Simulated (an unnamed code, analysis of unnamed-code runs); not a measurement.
# Vibrations at Mo_i in Na2MoO4 (Fd-3m)

Aim: the vibrational modes that Mo_i brings to Na2MoO4 (Fd-3m) at charge +2. Model: a cell of 56 host atoms with 1 Mo put in, relaxed beforehand.

Main program and level: unnamed code; plane-wave PAW DFT, PBEsol; finite-displacement force constants among the atoms nearest to a defect, the others at rest; PAW set soft_1.

**1. Set-up**

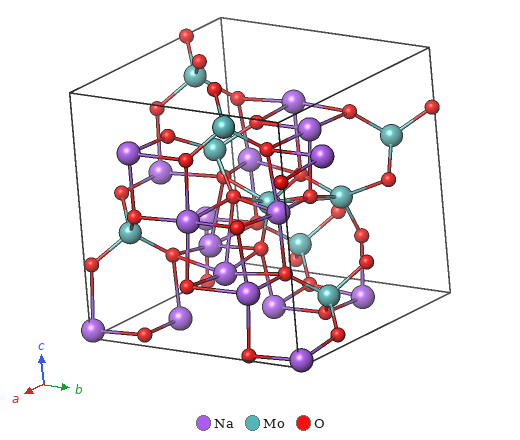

The cell as given, slightly off an axis (sodium purple, molybdenum teal, oxygen red). Some periodic images of atoms are drawn too.

The cell holds 57 atoms: 16 Na, 9 Mo and 32 O. Cell: a = 9.086 Å, b = 9.086 Å, c = 9.086 Å, α = 90.0°, β = 90.0°, γ = 90.0°. It derives from Na2MoO4 (space group Fd-3m). Nearest the centre at fractional (0.397, 0.625, 0.353): Mo57 at 0.53 Å, O36 at 1.62 Å, O49 at 1.75 Å, O54 at 2.09 Å, O26 at 2.09 Å, O42 at 2.18 Å, Mo20 at 2.27 Å, O30 at 2.56 Å. The cell carries charge +2.

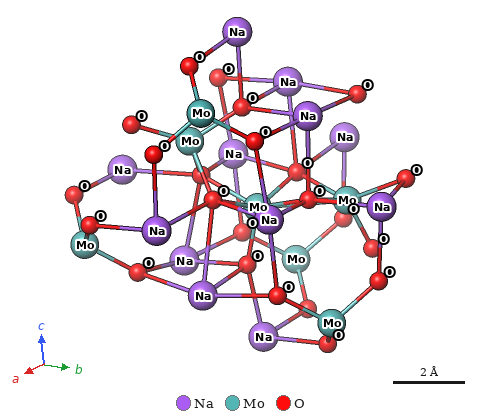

The atoms within 5 Å of the centre.

The cell's shortest repeat is 9.1 Å.

**2. Vibrational modes, charge +2, moment 2**

Forces under small displacements give the force constants. A mode that lives on the defect needs only the atoms around it, at up to six displacements each.

The 7 atoms nearest to the defect's starting centre are displaced in turn, the others stay at rest.

phon.qp2_M2/input.yaml reads:

```yaml
crystal:
  lattice:
    - [9.08595436, 0.0, 0.0]
    - [0.0, 9.08595436, 0.0]
    - [0.0, 0.0, 9.08595436]
  atoms:
    - { symbol: Na, position: [0.1220159981, 0.14197701115, 0.10467486952] }
    - { symbol: Na, position: [0.11945512386, 0.61361264966, 0.63715052108] }
    - { symbol: Na, position: [0.62849931226, 0.119479871, 0.63209036431] }
    - { symbol: Na, position: [0.65238567118, 0.61743735537, 0.09993146778] }
    - { symbol: Na, position: [0.1197706015, 0.37637135727, 0.37190912504] }
    - { symbol: Na, position: [0.12447452744, 0.87197806302, 0.87408753323] }
    - { symbol: Na, position: [0.63383219002, 0.3670356587, 0.88087042155] }
    - { symbol: Na, position: [0.63249502376, 0.88607380709, 0.37538641515] }
    - { symbol: Na, position: [0.38434101494, 0.35208742571, 0.10044358979] }
    - { symbol: Na, position: [0.38289037168, 0.88144366057, 0.6379582515] }
    - { symbol: Na, position: [0.88068942014, 0.37349061552, 0.63102665273] }
    - { symbol: Na, position: [0.85804710582, 0.87836398828, 0.11309642401] }
    - { symbol: Na, position: [0.39177219706, 0.14624336018, 0.37544524289] }
    - { symbol: Na, position: [0.3734446163, 0.62717670544, 0.8803980753] }
    - { symbol: Na, position: [0.87571785339, 0.12293893012, 0.8771266162] }
    - { symbol: Na, position: [0.85921272532, 0.61699526059, 0.37564537736] }
    - { symbol: Mo, position: [7.834523e-05, -0.01655801826, 0.50755709168] }
    - { symbol: Mo, position: [0.00970220027, 0.50196485485, 0.00776893834] }
    - { symbol: Mo, position: [0.49662204816, -0.00729474023, 0.00743431555] }
    - { symbol: Mo, position: [0.50006558846, 0.50212495535, 0.54495773303] }
    - { symbol: Mo, position: [0.252240566, 0.24763166515, 0.73903578801] }
    - { symbol: Mo, position: [0.17871464322, 0.85062102469, 0.29552571708] }
    - { symbol: Mo, position: [0.75399500104, 0.25111001207, 0.25382130113] }
    - { symbol: Mo, position: [0.75063867164, 0.74632033694, 0.74294575568] }
    - { symbol: O, position: [0.36808224773, 0.36255746152, 0.8462399038] }
    - { symbol: O, position: [0.3803795965, 0.85471957763, 0.3600132618] }
    - { symbol: O, position: [0.86732570403, 0.36406111355, 0.36592548685] }
    - { symbol: O, position: [0.86101701903, 0.85793444966, 0.85842236271] }
    - { symbol: O, position: [0.38141896305, 0.10200645793, 0.12323598591] }
    - { symbol: O, position: [0.37864352558, 0.62413151987, 0.63403042188] }
    - { symbol: O, position: [0.89680050616, 0.11370005854, 0.60738674614] }
    - { symbol: O, position: [0.89875643968, 0.61563490205, 0.12190353339] }
    - { symbol: O, position: [0.14267386221, 0.06017337365, 0.38117461492] }
    - { symbol: O, position: [0.1179982997, 0.6138023434, 0.89176015378] }
    - { symbol: O, position: [0.61017488328, 0.10700515635, 0.89743616024] }
    - { symbol: O, position: [0.57216254114, 0.62810882479, 0.39025955507] }
    - { symbol: O, position: [0.12769539643, 0.39149711316, 0.11871492284] }
    - { symbol: O, position: [0.10507020466, 0.87012932951, 0.62322619202] }
    - { symbol: O, position: [0.62418451322, 0.37453116402, 0.62195799807] }
    - { symbol: O, position: [0.60806892158, 0.87544846463, 0.11686143433] }
    - { symbol: O, position: [0.14024906069, 0.13602566909, 0.85282132205] }
    - { symbol: O, position: [0.15851970417, 0.64797381464, 0.35687854203] }
    - { symbol: O, position: [0.64171074831, 0.14010006977, 0.36815141727] }
    - { symbol: O, position: [0.63524903094, 0.62874232165, 0.84798467771] }
    - { symbol: O, position: [0.13848953537, 0.35794602466, 0.62496393513] }
    - { symbol: O, position: [0.11119581722, 0.88203049587, 0.1208231088] }
    - { symbol: O, position: [0.64009150237, 0.362331894, 0.14105731886] }
    - { symbol: O, position: [0.64077296744, 0.86314823399, 0.63209248506] }
    - { symbol: O, position: [0.37270829845, 0.43732896447, 0.38729543441] }
    - { symbol: O, position: [0.3844295435, 0.88407813775, 0.89200249319] }
    - { symbol: O, position: [0.8963888279, 0.38781111249, 0.89732979619] }
    - { symbol: O, position: [0.88732282343, 0.87476564304, 0.39055634202] }
    - { symbol: O, position: [0.36471783279, 0.13477976301, 0.62596052244] }
    - { symbol: O, position: [0.39962188873, 0.60806784156, 0.12268691976] }
    - { symbol: O, position: [0.8670981302, 0.13652511978, 0.14344339855] }
    - { symbol: O, position: [0.86284053399, 0.63432230273, 0.62867823391] }
    - { symbol: Mo, position: [0.36815877317, 0.6436444207, 0.30518249964] }
  host:
    repeats: [1, 1, 1]
    atoms:
      - { symbol: Na, position: [0.125, 0.125, 0.125] }
      - { symbol: Na, position: [0.125, 0.625, 0.625] }
      # ... 54 more atoms of the perfect host
total_charge: 2
basis:
  ecutwfc: 420
  xc_grid: 2
hamiltonian:
  xc: pbesol
  pseudopotentials: { kind: paw, paw: { folder: soft_1 }, xc_functional: pbe }
kpoints:
  mp_grid: { grid: [1, 1, 1] }
magnetization:
  spin_polarized: true
  initial_magnetization: 2
  spin_locking: { lock_magnetization: hard }
scf:
  occupations: { method: fermi_dirac, width: 0.01 }
  max_iter: 80
output: {}
checkpoint:
  read: "../qp2_M2.relax_smeared.run"
  write: "../phon.qp2_M2.run"
  compress: false
  write_wavefunctions: false
  write_every: 100000
phonons:
  supercell: [1, 1, 1]
  displaced_sites: [19, 25, 35, 41, 48, 53, 56]
```

Run with:

```
dft run input.yaml --threads 4 --pin off --max-ram 11304MiB --backend cpu --events-out ev --progress --plain --runs-dir out
```

Numbers of over 12 decimals in the logs are rounded to 6 here.

Output:

```text
[... repeated set-up lines and file paths are left out, and long positions are rounded to six places ...]
Engine: dft, aarch64-unknown-linux-gnu
Pseudopotentials: kind: paw
Pseudopotential: Na, paw, valence charge 9, recommended cutoff 420 eV (normal), soft_1/Na.paw
Pseudopotential: Mo, paw, valence charge 14, recommended cutoff 420 eV (normal), soft_1/Mo.paw
Pseudopotential: O, paw, valence charge 6, recommended cutoff 420 eV (normal), soft_1/O.paw
Functional definition: PBEsol
  exchange = pbesol_x
  correlation = pbesol_c
Crystal: 57 atoms, lattice volume = 750.087 Å³
Basis set: ecut = 420 eV, 14771 PW (Γ), exchange–correlation on 128×128×128 points (8 copies of the dense FFT grid, shifted against one another)
Bands: 288, of which v1, the nominal top of the filled ones, is band 230 counted from 1 (229 counted from 0)
Symmetry: 1 space group operations
k-points: 1
Non-local potential: Na, projectors of the file, l = 0: 3, l = 1: 2, l = 2: 1
Non-local potential: Mo, projectors of the file, l = 0: 3, l = 1: 2, l = 2: 2, l = 3: 1
Non-local potential: O, projectors of the file, l = 0: 2, l = 1: 2, l = 2: 1
PAW form: soft (Blöchl's): semilocal exchange-correlation on the pseudo side does not see the compensation charge
PAW frozen core: Na, regenerated for the run's functional, and the local potential with it (the file was generated under x = pbe(κ = 0.804, μ = 0.219515), c = pbe(β = 0.066725))
PAW frozen core: Mo, regenerated for the run's functional, and the local potential with it (the file was generated under x = pbe(κ = 0.804, μ = 0.219515), c = pbe(β = 0.066725))
PAW frozen core: O, regenerated for the run's functional, and the local potential with it (the file was generated under x = pbe(κ = 0.804, μ = 0.219515), c = pbe(β = 0.066725))
PAW one-centre angular grid: Na, 110 points (default); XC on 64 Gauss nodes
PAW one-centre angular grid: Mo, 590 points (default); XC on 64 Gauss nodes
PAW one-centre angular grid: O, 110 points (default); XC on 64 Gauss nodes
Initial density: read from a saved state, or passed on in memory by an earlier SCF of this step, an earlier step, the calling program or the single point that the run made first
Stability of the state it starts from, as read at its close in the collinear treatment: not read negative (Ritz values of 1 − χ₀K, real part plus size of imaginary part, from 1.1 to 1.2, by its mixing steps under no symmetry); [...]
Starting moments: Σ|m| = 2 μB on 57 of 57 sites; this step starts from the density that it was given
Initial wavefunctions: those read from a saved state, or passed on in memory by an earlier step or the calling program
Functional: x = pbesol(κ = 0.804, μ = 0.123457), c = pbesol(β = 0.046)
iter 1 solved again at ethr=3.44e-12 eV; its pass at ethr=3.10e-3 eV (dr2=1.58e-8 eV) is discarded
SCF iter   1: F=—  HF=-85684.652546 eV  |F-HF|=—  |Δ(HF+E_count)|=         —  Δρ=6.01e-7 (↑6.01e-7 ↓5.84e-7)  dr2=1.54e-8  dr2_m=2.16e-11  M=2.000 μB ∫|m|=2.174 μB  β_m=0.30  ethr=3.44e-12  ⟨swp⟩=1.0  Hψ=1550  notcnv=0
preconditioner: auto → Resta (q_TF=auto, 2.515 Å⁻¹)  ε∞=3.7  [insulator: Δε(μ)=1.106 eV  Ē_g=15.557 eV  σ=0.010 eV  W_gap=1.00  n_scr=202 (ndim 8)  ℏωp=25.6 eV  f_vac=0.064  D(μ)=0.00/eV (n_scr^D=0)  ε∞_Penn≈3.7]
spin=Collinear: Resta preconditioning applied to the charge; magnetization (m = ρ↑ − ρ↓) channel mixes plain (no charge-response kernel on spin).
SCF iter   2: F=—  HF=-85684.652546 eV  |F-HF|=—  |Δ(HF+E_count)|=   2.23e-9  Δρ=1.72e-7 (↑1.72e-7 ↓1.62e-7)  dr2=1.05e-9  dr2_m=3.01e-12  M=2.000 μB ∫|m|=2.174 μB  β_m=0.32  ethr=3.35e-12  ⟨swp⟩=2.0  Hψ=767  notcnv=0
SCF iter   3: F=—  HF=-85684.652546 eV  |F-HF|=—  |Δ(HF+E_count)|=    0.00e0  Δρ=1.07e-7 (↑1.07e-7 ↓1.04e-7)  dr2=4.20e-10  dr2_m=8.65e-13  M=2.000 μB ∫|m|=2.174 μB  β_m=0.51  ethr=1.00e-12  ⟨swp⟩=1.0  Hψ=576  notcnv=0
[...]
SCF 41 converged in 5 iterations: F = -85684.652515 eV  dr2 = 5.22e-12
[...]
SCF 42 converged in 11 iterations: F = -85684.652518 eV  dr2 = 3.29e-12
[...]
SCF 43 converged in 5 iterations: F = -85684.652494 eV  dr2 = 5.40e-12
SCF converged after 5 iterations
Stability checked in part: among states of this total moment the steps that led to this state did not find it unstable. No probe was made; neither looks for a lower state of another moment (fixed_total_moment; see scf.lower_state_search)
Magnetization: 2.0000 μB (231.0000 up, 229.0000 down)
Absolute magnetization: 2.1855 μB (∫|ρ↑−ρ↓|, with the PAW one-centre terms)
Spin contamination: 0.0059 ħ² per cell (⟨S²⟩ above its minimum at these occupations)
Per-site moments (μB) at R_I (Å): [(-2.3926169804072713e-5, 0.936912), (5.156951940124235e-5, 0.954282), (8.428719354437223e-5, 0.956812), [... 54 left out ...]
Free energy (F): -85684.652546 eV
Harris-Foulkes:  -85684.652546 eV  (|F-HF|=0.00e0)
Internal energy: -85684.652546 eV  (E = F + TS)
E sigma→0 (E₀):  -85684.652546 eV
Fermi energy:    7.538287 (↑ 7.767378, ↓ 6.980638) eV
--- Per-component energies (eV) ---
  E_band       = -5617.758282
  E_kinetic    = 10959.337575
  E_local      = -45373.366267  (includes V_loc(G=0)·N_el)
  E_nonlocal   = 7470.643303
  E_hartree    = 15643.618080
  E_xc         = -4398.697704
  E_vxc        = -5596.898482  (∫ρ·V_xc dr)
  E_paw        = -37923.686866  (= ΣΔE_a)
  E_vpaw       = -4364.736161  (= ΣTr[D̂ρ^β])
  E_aug_tail   = 0.025619  (compensation charges beyond the density's cutoff)
  E_ewald      = -32066.414299
  E_core_change = 3.888014  (= ΣΔE_core)
  E_smearing   = -0.000000  (= −TS)
  E_closure    = -0.000000  (closes the sum)
  E_deformation_potential = 28.985086  (in the stress; not in F)
  Σ components = -85684.652546   (vs F -85684.652546, Δ=0.00e0)
--- Forces (eV/Å), atoms counted from 1 ---
  atom   1  Na    -0.00018544     0.00041465    -0.00014536
  atom   2  Na     0.00031219     0.00015294     0.00145626
  [... 5 atoms left out ...]
  atom   8  Na     0.00107118     0.00021542    -0.00035412
  [... 11 atoms left out ...]
  atom  20  Mo    -0.00001081    -0.00225531    -0.00082068
  [... 1 atom left out ...]
  atom  22  Mo    -0.00495743     0.00276707    -0.00153155
  [... 3 atoms left out ...]
  atom  26  O      0.00269289     0.00269299     0.00014752
  [... 3 atoms left out ...]
  atom  30  O     -0.00424427     0.00336217    -0.00054598
  [... 5 atoms left out ...]
  atom  36  O      0.00288077    -0.00174344     0.00478057
  [... 5 atoms left out ...]
  atom  42  O      0.00289665    -0.00190324    -0.00065468
  [... 6 atoms left out ...]
  atom  49  O     -0.00035312     0.00030632     0.00133568
  [... 4 atoms left out ...]
  atom  54  O      0.00076938     0.00024639    -0.00236136
  [... 2 atoms left out ...]
  atom  57  Mo    -0.00541015    -0.00204393     0.00382745
  max |Σ_I F_I| component: 1.45e-4 eV/Å
--- Band table (eV) ---
  k-point 0 ↑: bands = ["-56.0009", "-55.5600", "-55.4953", "-55.4107", [... 280 left out ...] "14.4823", "14.5734", "14.6622", "14.6777"]
  k-point 0 ↓: bands = ["-55.9594", "-55.5045", "-55.4104", "-55.3937", [... 280 left out ...] "14.5086", "14.6213", "14.6920", "14.7190"]
--- Phonons: 42 displaced members + reference (amplitude 0.0025 Å, Σ member SCF iterations 358) ---
  symmetry images taken by strict's conditions (phonons.symmetry_images: auto; settled by no image being taken that strict refuses)
  force constants formed among 7 of 57 sites (Mo 19, O 25, O 35, O 41, O 48, O 53, Mo 56); the other 50 at rest. The modes move the named sites alone.
  the frequencies, the zero-point energy and the sums are of the block with the acoustic sum rule laid on its rows. Row sums over every site: 6.2e-4 eV/Å² at the most
  transpose residual: 2.3e-4 eV/Å²
  largest component of a force at the reference: 5.4e-3 eV/Å on a named site, 7.5e-3 eV/Å on a site at rest
  frequencies among the named sites at Γ of the cell (cm⁻¹): 98.75 138.22 149.77 196.21 212.90 253.57 262.74 281.29 288.66 308.54 388.35 429.43 442.98 464.11 472.95 520.61 600.79 662.24 683.17 696.26 936.08
  unstable modes among the named sites: 0
  frequencies as built, with no sum rule (cm⁻¹): 98.74 138.23 149.77 196.22 212.90 253.57 262.74 281.29 288.66 308.54 388.35 429.43 442.98 464.11 472.94 520.62 600.79 662.24 683.17 696.26 936.08
  zero-point energy: 0.526165 eV/cell   skipped modes (ω ≤ 0): 0
  not written: the harmonic force-constant file, the file of eigenvectors (these modes' are written with the force constants), the density of states and the dispersion, which are of every site
```

It took 7.4 min on 4 threads of Arm Neoverse V1, shared host; peak memory 1.6 GiB.

Frequencies (cm⁻¹): 99, 138, 150, 196, 213, 254, 263, 281, 289, 309, 388, 429, 443, 464, 473, 521, 601, 662, 683, 696, 936.

The highest modes, neighbours within 0.3 cm⁻¹ together, with the atoms that hold the largest share of the mass-weighted motion:

```csv
mode (cm⁻¹),modes,mostly on,share
936,1,O54,0.86
696,1,O26,0.75
683,1,O42,0.77
662,1,2 O atoms,0.83
601,1,4 O atoms,0.89
521,1,3 O atoms,0.84
473,1,O26,0.67
464,1,O42,0.71
443,1,3 O atoms,0.93
429,1,Mo20,0.87
388,1,4 O atoms,0.62
309,1,3 O atoms,0.94
```

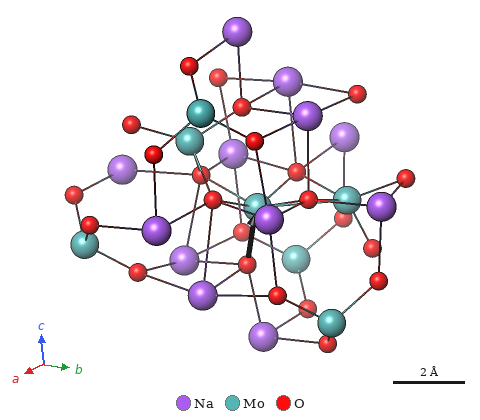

Displacements in the mode at 936 cm⁻¹; arrows are exaggerated.

The same force constants with one atom's mass changed (harmonic; one of equivalent atoms and modes; a selection: the three modes with most weight on each atom were tried, and rows pass where the shift fits the atom's share).

```
atom  mass (u)  new mass (u)  mode (cm⁻¹)  with the new mass (cm⁻¹)  old over new
 O54    15.999        17.999          936                       890         1.052
 O36    15.999        17.999          662                       649         1.021
 O36    15.999        17.999          521                       510         1.021
 O36    15.999        17.999          443                       430         1.029
 O49    15.999        17.999          443                       430         1.031
 O54    15.999        17.999          308                       300         1.027
 O54    15.999        17.999          281                       274         1.025
 O49    15.999        17.999          263                       259         1.015
```

**3. Results**

```
atoms displaced      : 7
highest modes        : 936, 696, 683, 662 cm⁻¹
highest mode lies on : O54, share 0.86
```

What this shows: The highest mode among the displaced atoms lies at 936 cm⁻¹, with a share of 0.86 on O54. More than 3 % above the host's highest zone-centre mode (900 cm⁻¹, from a linear-response run of the host's unit cell, which may be at another functional or a lower cutoff, so it is good to some per cent) lie 936 cm⁻¹ (O54). A mode above the host's spectrum can't spread into the crystal, and holding atoms can only lower the highest mode, so that one is local unless the host has higher modes off the zone centre. In the relaxed cell the nearest neighbours of O54 are Mo57 at 1.71 Å, Na14 at 2.22 Å and Na4 at 2.31 Å. Limits: harmonic modes at zero temperature, the far atoms held, one cell of 57 atoms sampled at the zone centre, and PBEsol's own bond lengths, which move frequencies by a few per cent.

[Logs are printed without paths, hosts, clocks, repeated set-up lines and the standing remarks that a program may print on its own settings, such as how far it seeks lower states.]

[Hosts, paths, dates, database ids (printed as entryN), source tags and the programs' standing remarks are cut or masked in the printed files.]

[For some hosts the program warned that the k-mesh of the response run may be too coarse for force constants and the static dielectric constant; such warnings are not shown here.]
